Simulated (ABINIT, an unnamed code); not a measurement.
# Excitons of WN2 (P-6m2) on ever denser meshes, part 3 of 3

Wanted: excitons and ε₂ of WN2 (P-6m2), with cost.

ABINIT 10.8.3.22 (patched build) and the unnamed code; LDA and many-body steps on it, plane waves. Known limits of the many-body steps: not at the basis limit; no spin-orbit coupling; coarse k mesh; bindings not settled in the k mesh.

So far. Step 13 (Empty states on the mesh, 6×6×6 mesh, 27 bands): On this mesh the gap is 1.458 eV.

## 14. Denser, shifted k mesh (6×6×6)

This step: Bethe-Salpeter equation on LDA with a scissors shift, plane waves, norm-conserving pseudopotentials.

Input file run.abi:

```
acell 3*1.0 Angstrom
rprim 
  2.916411721865 -0.000000000017 0.000000000000
  -1.458205860918 2.525686639039 0.000000000000
  0.000000000000 0.000000000000 3.901108730000
ntypat 2
znucl 74 7
natom 3
typat 1 2 2
xred 
  0.666666666667 0.333333333333 0.500000000000
  0.000000000000 -0.000000000000 0.818249040000
  0.000000000000 -0.000000000000 0.181750960000
pp_dirpath "pseudos"
pseudos "W.upf, N.upf"
ecut 36
ngkpt 6 6 6
nshiftk 1
shiftk 0.11 0.21 0.31
kptopt 3
chksymbreak 0
istwfk *1
occopt 1
irdwfk 1
optdriver 99
bs_calctype 1
mbpt_sciss 0.501 eV
bs_loband 8
nband 17
bs_exchange_term 1
bs_coulomb_term 21
bs_coupling 0
bs_algorithm 2
bs_freq_mesh 0 8 0.05 eV
zcut 0.15 eV
ecuteps 3
ecutwfn 18
inclvkb 2
mdf_epsinf 13.38
irdden 1
bs_haydock_niter 300
bs_haydock_tol -0.02 0
indata_prefix "in"
outdata_prefix "out"
tmpdata_prefix "tmp"
```

Launch:

```bash
$ abinit run.abi > log
```

Numbers of over 12 decimals in the logs are rounded to 6 here.

What it wrote:

```text
.Version 10.8.3.22 of ABINIT. v10.8.2 released Aug 2026.

 Symmetries : space group P-6 m 2 (#187); Bravais hP (primitive hexag.)
[... echo of the input left out ...]
== DATASET  1 ==================================================================
-   mpi_nproc: 1, omp_nthreads: -1 (-1 if OMP is not activated)

--- !DatasetInfo
iteration_state: {dtset: 1, }
dimensions: {natom: 3, nkpt: 216, mband: 17, nsppol: 1, nspinor: 1, nspden: 1, mpw: 718, }
cutoff_energies: {ecut:  18.0, pawecutdg:  -1.0, }
[...]
0.0500  13.0230   0.0147  11.6861   0.0089  12.6863   0.0120
   0.1000  13.0302   0.0295  11.6905   0.0179  12.6922   0.0241
[...]
0.4000  13.1793   0.1243  11.7806   0.0738  12.8133   0.0998
   0.4500  13.2229   0.1420  11.8066   0.0837  12.8484   0.1134

== END DATASET(S) ==============================================================
================================================================================

 -outvars: echo values of variables after computation  --------
           etotal      0.0000000000E+00
            nband          17
             nkpt         216
          spgroup         187
 [... the other variables as echoed above ...]

 Calculation completed.
```

Numbers from this step:

```
direct gap of the transition levels : 2.057 eV
transitions in the window           : 5400
Coulomb term of one mesh cell       : 0.1663 eV
```

## 15. Negative scissors

Edit run.abi of step 14 so:

```diff
@@ -16,6 +16,6 @@
 ecut 36
-ngkpt 6 6 6
+ngkpt 3 3 4
 nshiftk 1
-shiftk 0.11 0.21 0.31
-kptopt 3
+shiftk 0 0 0
+kptopt 1
 chksymbreak 0
@@ -26,18 +26,15 @@
 bs_calctype 1
-mbpt_sciss 0.501 eV
-bs_loband 8
-nband 17
+mbpt_sciss -3.0 eV
+bs_loband 11
+nband 14
 bs_exchange_term 1
-bs_coulomb_term 21
+bs_coulomb_term 11
 bs_coupling 0
-bs_algorithm 2
-bs_freq_mesh 0 8 0.05 eV
+bs_algorithm 1
+bs_freq_mesh 0 2 0.05 eV
 zcut 0.15 eV
-ecuteps 3
+ecuteps 3.6
 ecutwfn 18
 inclvkb 2
-mdf_epsinf 13.38
-irdden 1
-bs_haydock_niter 300
-bs_haydock_tol -0.02 0
+irdscr 1
 indata_prefix "in"
```

Launch:

```bash
$ abinit run.abi > log
```

What it wrote:

```text
.Version 10.8.3.22 of ABINIT. v10.8.2 released Aug 2026.

 Symmetries : space group P-6 m 2 (#187); Bravais hP (primitive hexag.)
[... echo of the input left out ...]
== DATASET  1 ==================================================================
-   mpi_nproc: 1, omp_nthreads: -1 (-1 if OMP is not activated)

--- !DatasetInfo
iteration_state: {dtset: 1, }
dimensions: {natom: 3, nkpt: 9, mband: 14, nsppol: 1, nspinor: 1, nspden: 1, mpw: 714, }
cutoff_energies: {ecut:  18.0, pawecutdg:  -1.0, }
electrons: {nelect:   2.40000000E+01, charge:   0.00000000E+00, occopt:   1.00000000E+00, tsmear:   1.00000000E-02, }

 Exciton: Calculation of dielectric properties by solving the Bethe-Salpeter equation
 in frequency domain and reciprocal space on a transitions basis set.
 Based on a program developed by L. Reining, V. Olevano, F. Sottile,
 S. Albrecht, and G. Onida. Incorporated in ABINIT by M. Giantomassi.

.Using double precision arithmetic ; gwpc =  8

[... cell and pseudopotentials left out ...]
--------------------------------------------------------------------------------

 ==== K-mesh for the wavefunctions ====
 Number of points in the irreducible wedge :     9
[... list of points left out ...]
 Together with 12 symmetry operations and time-reversal symmetry
 yields    36 points in the full Brillouin Zone.

 ==== Q-mesh for the screening function ====
 Number of points in the irreducible wedge :     9
[... list of points left out ...]
 Together with 12 symmetry operations and time-reversal symmetry
 yields    36 points in the full Brillouin Zone.

 vcoul_init : cutoff-mode = AUXILIARY_FUNCTION
 q-points for optical limit:   1
     1)      0.000010    0.000020    0.000030
 setmesh: FFT mesh size selected  =    15x   15x   24
[...]
q = ( -0.000000  0.759624  0.000000) [r.l.u.]
 q = (  0.000000  0.000000  1.173295) [r.l.u.]
 Number of electrons calculated from density =   23.9881; Expected =   24.0000
 average of density, n =  0.123704
 r_s =    1.2450
 omega_plasma =   33.9271 [eV]

. Writing resonant excitonic Hamiltonian on file out_BSR; file size=   0.00 [Gb].
 Direct diagonalization of the resonant excitonic Hamiltonian, Matrix size= 144
. Using LAPACK sequential version.
 Excitonic eigenvalues in eV up to n=   32
   0.16538   0.17644   0.27792   0.28645   0.31272   0.35985   0.37817   0.41060
   0.41903   0.46850   0.60804   0.60836   0.61849   0.62276   0.62916   0.64226
   0.64855   0.65386   0.65730   0.66238   0.66433   0.67381   0.67692   0.72560
   0.72608   0.73424   0.74494   0.77142   0.77610   0.83731   1.00270   1.02499

 First excitonic eigenvalue=    0.17 [eV]
 Last  excitonic eigenvalue=    3.69 [eV]

 GW  direct gap       0.00  0.00 [eV]
 EXC direct gap       0.17  0.00 [eV]
 EXC binding energy  -0.17  0.00 [eV]

 Excitonic eigenvalues up to the GW energy gap [eV]

 Macroscopic dielectric function:
 omega [eV] <KS_RPA_nlf>  <GW_RPA_nlf>  <BSE>
   0.0000  13.4793   0.0000 -12.6336   0.0000  48.0219   0.0000
   0.0500  13.4837   0.0270 -12.7563  -1.6559  48.0135   3.2700
   0.1000  13.4969   0.0541 -13.1011  -3.5287  47.8404   6.7469
[...]
0.4000  13.7705   0.2302  -3.8715 -23.2357  36.2886  32.3912
   0.4500  13.8511   0.2637   0.1017 -26.1076  29.3106  33.3165

 Writing KS-RPA macroscopic dielectric function without local fields to file: out_RPA_NLF_MDF
 Writing GW-RPA macroscopic dielectric function without local fields to file: out_GW_NLF_MDF
 Writing EXC Macroscopic dielectric function to file: out_EXC_MDF

== END DATASET(S) ==============================================================
================================================================================

 -outvars: echo values of variables after computation  --------
           etotal      0.0000000000E+00
            nband          14
             nkpt           9
          spgroup         187
 [... the other variables as echoed above ...]

 Calculation completed.
```

The run ended normally, though the input holds a fault or crude settings.

The fault put into this input: negative scissors.

## 16. The runs together

```tsv
run	mesh	transitions	broadening (eV)	direct gap (eV)	lowest state (eV)	binding (eV)	mesh cell's term (eV)	tallest peak (eV)	height
excitons	3×3×4	648	0.15	2.153	1.978	0.175	0.235	2.80	36.6
triplet (no exchange term)	3×3×4	540	0.15	2.153	1.956	0.196	0.235	-	-
beyond Tamm-Dancoff	3×3×4	540	0.15	2.153	1.980	0.173	0.235	2.80	35.4
RPA with local fields (no direct term)	3×3×4	648	0.15	2.153	-	-	-	3.15	32.7
model screening	3×3×4	648	0.15	2.153	-	-	0.302	2.80	37.2
denser, shifted k mesh (6×6×4)	6×6×4	2880	0.15	2.175	-	-	0.190	4.15	16.9
denser, shifted k mesh (6×6×6)	6×6×6	5400	0.15	2.057	-	-	0.166	4.20	17.1
```

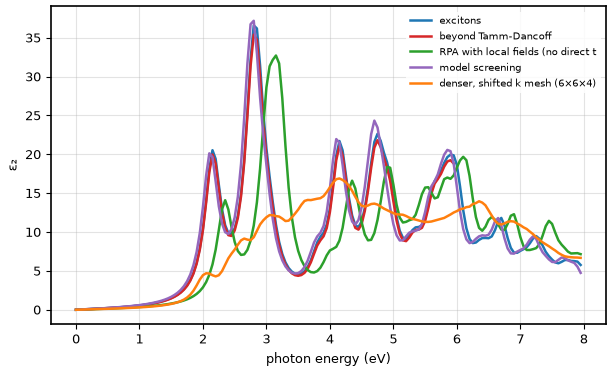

The spectra of the runs.

## 17. What came out

```yaml
excitons: lowest state 1.978 eV (not settled in the k mesh)
triplet_no_exchange_term: lowest state 1.956 eV (not settled in the k mesh)
beyond_tamm_dancoff: lowest state 1.980 eV (not settled in the k mesh)
rpa_with_local_fields_no_direct_term: tallest peak 3.1 eV
model_screening: tallest peak 2.8 eV
denser_shifted_k_mesh_6x6x4: tallest peak 4.2 eV
denser_shifted_k_mesh_6x6x6: tallest peak 4.2 eV
```

On the 3×3×4 mesh the lowest exciton lies at 1.978 eV, 0.175 eV below the direct gap; one cell of the mesh carries a screened Coulomb term of 0.24 eV by a cubic estimate, rough for this lattice, so this binding is not shown settled. That state is dark or weak; the first strong one lies at 2.149 eV. Bindings below are those of the lowest state. The rigid shift leaves the direct gap +0.15 eV from the G0W0 value, so all exciton energies with it are off by about as much; bindings are little touched. Triplet (no exchange term), against «excitons (3×3×4)»: the lowest state moves by −0.022 eV (keys changed: nband, bs_exchange_term and bs_freq_mesh). Triplets are dark. Beyond Tamm-Dancoff, against «excitons (3×3×4)»: the lowest state stays within 0.01 eV (keys changed: nband, bs_coupling and bs_freq_mesh). RPA with local fields (no direct term), against «excitons (3×3×4)»: the tallest peak goes from 2.80 eV to 3.15 eV (keys changed: bs_coulomb_term, bs_algorithm, bs_haydock_niter and bs_haydock_tol). Model screening, against «excitons (3×3×4)»: the tallest peak stays (keys changed: bs_coulomb_term, bs_algorithm, irdscr, mdf_epsinf, irdden, bs_haydock_niter and bs_haydock_tol). Denser, shifted k mesh (6×6×4), against «model screening (3×3×4)»: the tallest peak goes from 2.80 eV to 4.15 eV (keys changed: ngkpt, shiftk, kptopt, bs_loband, nband, ecuteps and the band window). Denser, shifted k mesh (6×6×6), against «denser, shifted k mesh (6×6×4)»: the tallest peak goes from 4.15 eV to 4.20 eV (keys changed: ngkpt, bs_loband and the band window). For «beyond Tamm-Dancoff» the program prints the energy to 0.01 eV alone, so further digits and smaller shifts mean nothing. A rigid shift treats all transitions alike. In the G0W0 table the openings from the upper filled bands to the empty bands at the same k run from +0.35 to +1.18 eV (median +0.71), where the shift is +0.50 eV, so peaks stand off by such differences. Lines within a few meV of each other can be one level split by numerical noise, or distinct levels. Screening is static and electronic alone, and only transitions inside the band window count. The 3×3×4 mesh is coarse for this cell, which bears on the long-range parts of exchange and screening. The many-body steps are scalar-relativistic: spin-orbit coupling is not in them.

[Paths, hosts, dates, memory and timing lines, banners, echoed tables and standing remarks are left out of the program output.]

[Logs are printed without paths, hosts, clocks, repeated set-up lines and the standing remarks that a program may print on its own settings, such as how far it seeks lower states.]

[Runs of the session that timed out or met a known fault of the program may be left out.]

[Hosts, paths, dates, database ids (printed as entryN), source tags and the programs' standing remarks are cut or masked in the printed files.]

[G0W0 gaps are taken among the corrected bands and points alone; a level outside them can change the order at an edge.]

[Where the unnamed code stands beside ABINIT at settings called matched, ABINIT's density can come from a denser mesh and the files from another edition; pairs whose starting gaps differed by over 0.03 eV were left out, so agreement reads better than it is.]
